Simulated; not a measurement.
# Single-point calculation, with input and output: Ca$_{2}$AsI

System: Ca$_{2}$AsI (4 atoms in the cell).
Method: DFT, PBEsol, PAW with the program's default frozen-core files, fully relativistic files with spin-orbit coupling; levels and slopes about the band extrema at the converged density.

The structure derives from an entry of the Crystallography Open Database. It belongs to a series of runs on one base structure; here: spin-orbit coupling on, PAW files. Figures and captions count atoms from 1; the log counts them from 0 in places.

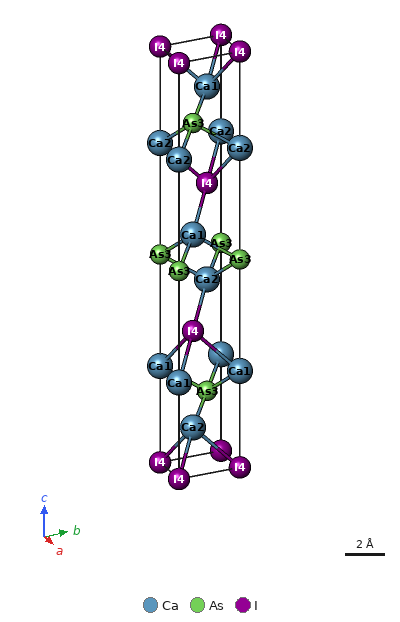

The structure (ball-and-stick view of the cell 3 times as large as that of the calculation, set on its symmetry axes, seen slightly off an axis; atoms are numbered from 1 in the order of the input). An atom can appear more than once, as a periodic image.

Input:
```yaml
crystal:
  lattice:
    - [2.16405705328, 1.24941892225, 7.34539132666]
    - [-2.16405705328, 1.24941892225, 7.34539132666]
    - [0.0, -2.49883784451, 7.34539132666]
  atoms:
    - { symbol: Ca, position: [0.231921503752, 0.231921503752, 0.231921503752] }
    - { symbol: Ca, position: [0.768078496248, 0.768078496248, 0.768078496248] }
    - { symbol: As, position: [0.5, 0.5, 0.5] }
    - { symbol: I, position: [0.0, 0.0, 0.0] }
kpoints:
  mp_grid: { grid: [6, 6, 6] }
scf:
  occupations: { method: fixed }
hamiltonian:
  xc: pbesol
  pseudopotentials: { kind: paw_fr }
magnetization:
  noncollinear: true
  spin_orbit: true
output:
  eigenstates:
    kpoints:
      - [0.0, -0.5, -0.5]
      - [0.001722102, -0.501722102, -0.5]
      - [0.003444204, -0.503444204, -0.5]
      - [0.006888408, -0.506888408, -0.5]
      - [0.000994256, -0.499005744, -0.501988512]
      - [0.001988512, -0.498011488, -0.503977024]
      - [0.003977024, -0.496022976, -0.507954048]
      - [0.005845277, -0.494154723, -0.494154723]
      - [0.011690553, -0.488309447, -0.488309447]
      - [0.023381107, -0.476618893, -0.476618893]
      - [0.001920755, -0.500514665, -0.50140609]
      - [0.00384151, -0.50102933, -0.502812181]
      - [0.00768302, -0.502058659, -0.505624361]
      - [0.000514665, -0.501920755, -0.49859391]
      - [0.00102933, -0.50384151, -0.497187819]
      - [0.002058659, -0.50768302, -0.494375639]
      - [0.005350945, -0.497084475, -0.495866765]
      - [0.010701889, -0.49416895, -0.49173353]
      - [0.021403779, -0.488337901, -0.483467061]
      - [0.00483628, -0.49516372, -0.497272856]
      - [0.00967256, -0.49032744, -0.494545711]
      - [0.01934512, -0.48065488, -0.489091422]
      - [0.0, 0.0, 0.0]
      - [0.001722102, -0.001722102, 0.0]
      - [0.003444204, -0.003444204, 0.0]
      - [0.006888408, -0.006888408, 0.0]
      - [0.000994256, 0.000994256, -0.001988512]
      - [0.001988512, 0.001988512, -0.003977024]
      - [0.003977024, 0.003977024, -0.007954048]
      - [0.005845277, 0.005845277, 0.005845277]
      - [0.011690553, 0.011690553, 0.011690553]
      - [0.023381107, 0.023381107, 0.023381107]
      - [0.001920755, -0.000514665, -0.00140609]
      - [0.00384151, -0.00102933, -0.002812181]
      - [0.00768302, -0.002058659, -0.005624361]
      - [0.005350945, 0.002915525, 0.004133235]
      - [0.010701889, 0.00583105, 0.00826647]
      - [0.021403779, 0.011662099, 0.016532939]
      - [0.00483628, 0.00483628, 0.002727144]
      - [0.00967256, 0.00967256, 0.005454289]
      - [0.01934512, 0.01934512, 0.010908578]
      - [0.004943062, 0.00295455, 0.002226704]
      - [0.009886124, 0.0059091, 0.004453408]
      - [0.019772248, 0.0118182, 0.008906817]
    de_dk: true
    e_range: [-3, 4.270017045327]
checkpoint:
  read: ck
  post_process_only: true
```

Hardware: 2 threads of Arm Neoverse V2, 24 GiB of memory available, shared host.

Launch command:
```bash
dft run input.yaml --threads 2 --pin off --max-ram 6144MiB --backend cpu --events-out ev --progress --plain --runs-dir out
```

The program's output:
```
basis.xc_grid: this run sums the functional at the earlier run's level, 2; the deck as this run reads it gives 1
basis.fft_grid_basis auto: the FFT boxes are laid along the combinations [[1, 0, -1], [0, 1, -1], [0, 0, 1]] of the cell's own vectors, 4.328, 4.328 and 7.759 Å long. The dense box has 30×30×54 points. Along the cell's own vectors, as sized, it would have 54×54×54, 3.24 times as many. Of the 12 symmetry operations that the crystal satisfies within crystal.symmetry.tolerance (time reversal apart; of a slab, those that keep its plane) the dense box along the cell's own vectors carries 12, and the one as laid loses 8 of those. basis.fft_grid_basis: typed keeps the cell's own vectors: state it where this run's energies or levels are differenced outside the engine with another run's, or held beside a run that keeps those vectors.
Engine: dft, aarch64-unknown-linux-gnu
Pseudopotentials: kind: paw_fr
Pseudopotential: Ca, paw_fr, valence charge 10, recommended cutoff 420 eV (normal), Ca.paw#standard-fr
Pseudopotential: As, paw_fr, valence charge 15, recommended cutoff 420 eV (normal), As.paw#standard-fr
Pseudopotential: I, paw_fr, valence charge 17, recommended cutoff 420 eV (normal), I.paw#standard-fr
Functional definition: PBEsol
  exchange = pbesol_x
  correlation = pbesol_c
non-collinear run that drives no moment, with spin-orbit: no starting moment large enough to seed its density (crystal.atoms[].spin), no starting occupations that ask for one, no magnetisation constraint and no magnetic field, so the semilocal B_xc is pinned to zero
Crystal: 4 atoms, lattice volume = 119.163 Å³
Basis set: ecut = 420 eV, 2317 PW (Γ), FFT grids on a1−a3, a2−a3, a3, exchange–correlation on 60×60×108 points (8 copies of the dense FFT grid, shifted against one another)
Bands: 64, of which v1, the nominal top of the filled ones, is band 52 counted from 1 (51 counted from 0)
Symmetry: 12 space group operations + 12 with time reversal
Magnetic group: BNS 166.98 (UNI 1328), of the structure as read, at distance tolerance 4.9e-5 Å
k-points: 32 of 216
Projection manifold: j_resolved (fully-relativistic pseudo-atomic orbitals)
Non-local potential: Ca, projectors of the file, l = 0: 3, l = 1: 4, l = 2: 4
Non-local potential: As, projectors of the file, l = 0: 2, l = 1: 4, l = 2: 6, l = 3: 2
Non-local potential: I, projectors of the file, l = 0: 2, l = 1: 4, l = 2: 4, l = 3: 4
PAW form: soft (Blöchl's): semilocal exchange-correlation on the pseudo side does not see the compensation charge
PAW frozen core: Ca, regenerated for the run's functional, and the local potential with it (the file was generated under x = pbe(κ = 0.804, μ = 0.2195149727645171), c = pbe(β = 0.06672455060314922))
PAW frozen core: As, regenerated for the run's functional, and the local potential with it (the file was generated under x = pbe(κ = 0.804, μ = 0.2195149727645171), c = pbe(β = 0.06672455060314922))
PAW frozen core: I, regenerated for the run's functional, and the local potential with it (the file was generated under x = pbe(κ = 0.804, μ = 0.2195149727645171), c = pbe(β = 0.06672455060314922))
PAW one-centre angular grid: Ca, 110 points (default); XC on 64 Gauss nodes
PAW one-centre angular grid: As, 590 points (default); XC on 64 Gauss nodes
PAW one-centre angular grid: I, 590 points (default); XC on 64 Gauss nodes
Initial density: read from a saved state, or passed on in memory by an earlier SCF of this step, an earlier step, the calling program or the single point that the run made first
Stability of the state it starts from, as read at its close in the noncollinear treatment: not read negative (Ritz values of 1 − χ₀K, real part plus size of imaginary part, from 0.93 to 0.96, by its mixing steps under the symmetry group of the SCF that read it)
Initial wavefunctions: pseudopotential atomic-orbital guess
Functional: x = pbesol(κ = 0.804, μ = 0.12345679012345678), c = pbesol(β = 0.046)
NSCF: frozen V_eff on 32 k-points
SCF 1: post-processed at a frozen density
  greatest PAW one-centre occupation: 0.999 electrons in one spin orbital (limit 2), on the As atom at site 2 (counted from 0), in its partial waves of l = 2
NSCF: frozen V_eff on 44 k-points
post-processed at a frozen density (a non-self-consistent diagonalisation pass)
Frozen density: held to its close (this run's Kohn–Sham map moves it by 1.000 times the closing residual that it is held to, a close tighter than 2.5e-8 e/Å³ being held as that figure; up to 4 times is held)
Magnetization: |M| = 0.0000 μB,  M = (+0.0000, +0.0000, +0.0000) μB
Absolute magnetization: 0.0000 μB (∫|m|)
  site 0: m = (+0.0000, +0.0000, +0.0000) μB, |m| = 0.0000 μB  (R = 1.19 Å)
  site 1: m = (+0.0000, +0.0000, +0.0000) μB, |m| = 0.0000 μB  (R = 1.19 Å)
  site 2: m = (+0.0000, +0.0000, +0.0000) μB, |m| = 0.0000 μB  (R = 1.19 Å)
  site 3: m = (+0.0000, +0.0000, +0.0000) μB, |m| = 0.0000 μB  (R = 1.38 Å)
Free energy (F): -15841.636594 eV
Harris-Foulkes:  -15841.636594 eV  (|F-HF|=0.00e0)
Internal energy: -15841.636594 eV  (E = F + TS)
E sigma→0 (E₀):  -15841.636594 eV
Fermi energy:    7.395238 eV
--- Per-component energies (eV) ---
  E_band       = -895.471071
  E_kinetic    = 850.795247
  E_local      = -5376.144586  (includes V_loc(G=0)·N_el)
  E_nonlocal   = -626.159404
  E_hartree    = 2562.208184
  E_xc         = -478.945372
  E_vxc        = -550.205649  (∫ρ·V_xc dr)
  E_paw        = -8208.085058  (= ΣΔE_a)
  E_vpaw       = -318.173156  (= ΣTr[D̂ρ^β])
  E_aug_tail   = 0.000006  (compensation charges beyond the density's cutoff)
  E_ewald      = -4566.929736
  E_core_change = 1.624127  (= ΣΔE_core)
  E_smearing   = -0.000000  (= −TS)
  E_closure    = 0.000000  (closes the sum)
  Σ components = -15841.636594   (vs F -15841.636594, Δ=0.00e0)
--- Band table (eV; the first three rows and the last of 32) ---
  k-point 0: bands = ["-39.2445", "-39.2445", "-39.2374", "-39.2374", "-37.5296", "-37.5296", "-37.5279", "-37.5279", "-37.5201", "-37.5201", "-32.8544", "-32.8544", "-32.8433", "-32.8433", "-26.4097", "-26.4097", "-26.4025", "-26.4025", "-25.6827", "-25.6827", "-25.6811", "-25.6811", "-25.6712", "-25.6712", "-14.2449", "-14.2449", "-14.1901", "-14.1901", "-13.8918", "-13.8918", "-13.8226", "-13.8226", "-13.8138", "-13.8138", "-13.7972", "-13.7972", "-6.2250", "-6.2250", "-1.7423", "-1.7423", "2.8003", "2.8003", "4.4614", "4.4614", "5.0992", "5.0992", "6.7202", "6.7202", "7.2488", "7.2488", "7.3952", "7.3952", "9.4759", "9.4759", "10.2391", "10.2391", "10.2470", "10.2470", "10.3129", "10.3129", "10.9331", "10.9331", "10.9333", "10.9333"]
  k-point 1: bands = ["-39.2445", "-39.2445", "-39.2373", "-39.2373", "-37.5296", "-37.5296", "-37.5279", "-37.5279", "-37.5200", "-37.5200", "-32.8531", "-32.8531", "-32.8433", "-32.8433", "-26.4096", "-26.4096", "-26.4024", "-26.4024", "-25.6826", "-25.6826", "-25.6811", "-25.6811", "-25.6711", "-25.6711", "-14.2441", "-14.2441", "-14.1979", "-14.1979", "-13.8910", "-13.8910", "-13.8350", "-13.8350", "-13.8157", "-13.8157", "-13.8049", "-13.8049", "-6.1508", "-6.1508", "-1.6525", "-1.6525", "2.9401", "2.9401", "4.0740", "4.0740", "4.7943", "4.7943", "6.4509", "6.4509", "6.6892", "6.6892", "7.2035", "7.2035", "9.8640", "9.8640", "10.2759", "10.2759", "10.6414", "10.6414", "10.7023", "10.7023", "10.9825", "10.9825", "11.0460", "11.0460"]
  k-point 2: bands = ["-39.2444", "-39.2444", "-39.2372", "-39.2372", "-37.5295", "-37.5295", "-37.5279", "-37.5279", "-37.5199", "-37.5199", "-32.8499", "-32.8499", "-32.8438", "-32.8438", "-26.4095", "-26.4095", "-26.4021", "-26.4021", "-25.6824", "-25.6824", "-25.6809", "-25.6809", "-25.6708", "-25.6708", "-14.2419", "-14.2419", "-14.2157", "-14.2157", "-13.8873", "-13.8873", "-13.8580", "-13.8580", "-13.8292", "-13.8292", "-13.8121", "-13.8121", "-5.9969", "-5.9969", "-1.4494", "-1.4494", "2.8796", "2.8796", "3.5685", "3.5685", "4.5112", "4.5112", "5.5994", "5.5994", "6.4775", "6.4775", "7.0383", "7.0383", "9.5143", "9.5143", "10.3125", "10.3125", "10.7941", "10.7941", "11.3002", "11.3002", "11.3295", "11.3295", "11.5893", "11.5893"]
  k-point 31: bands = ["-39.2445", "-39.2445", "-39.2374", "-39.2374", "-37.5296", "-37.5296", "-37.5279", "-37.5279", "-37.5201", "-37.5201", "-32.8542", "-32.8542", "-32.8435", "-32.8435", "-26.4097", "-26.4097", "-26.4025", "-26.4025", "-25.6827", "-25.6827", "-25.6811", "-25.6811", "-25.6712", "-25.6712", "-14.2395", "-14.2395", "-14.1945", "-14.1945", "-13.8857", "-13.8857", "-13.8304", "-13.8304", "-13.8138", "-13.8138", "-13.7972", "-13.7972", "-6.2134", "-6.2134", "-1.8158", "-1.8158", "3.2568", "3.2568", "4.5870", "4.5870", "5.1547", "5.1547", "5.5755", "5.5755", "7.0443", "7.0443", "7.1804", "7.1804", "9.6501", "9.6501", "10.5607", "10.5607", "10.5615", "10.5615", "10.7739", "10.7739", "11.2982", "11.2982", "11.3099", "11.3099"]
```

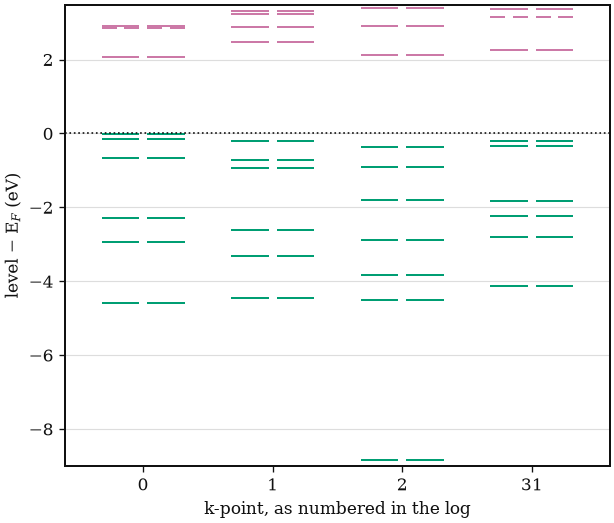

Kohn–Sham levels near the Fermi level (dotted) at the few k-points that the log prints; levels within 0.02 eV of each other stand side by side. Among these points the highest filled and lowest empty levels are 2.08 eV apart; the gap on the full mesh, 1.27 eV, has an edge at a point that isn't printed.

Results in brief:

```csv
quantity,value
outcome,converged
space group (tolerance 0.01 Å),R-3m (166)
electrons treated,52
free energy,−15841.6366 eV
Fermi energy,7.395 eV
gap on the k-point mesh,1.27 eV
net moment of the cell,0.00 μB
integrated absolute moment,0.00 μB
wall time,77 s (CPU time 2.6 min)
peak memory,0.73 GiB
```
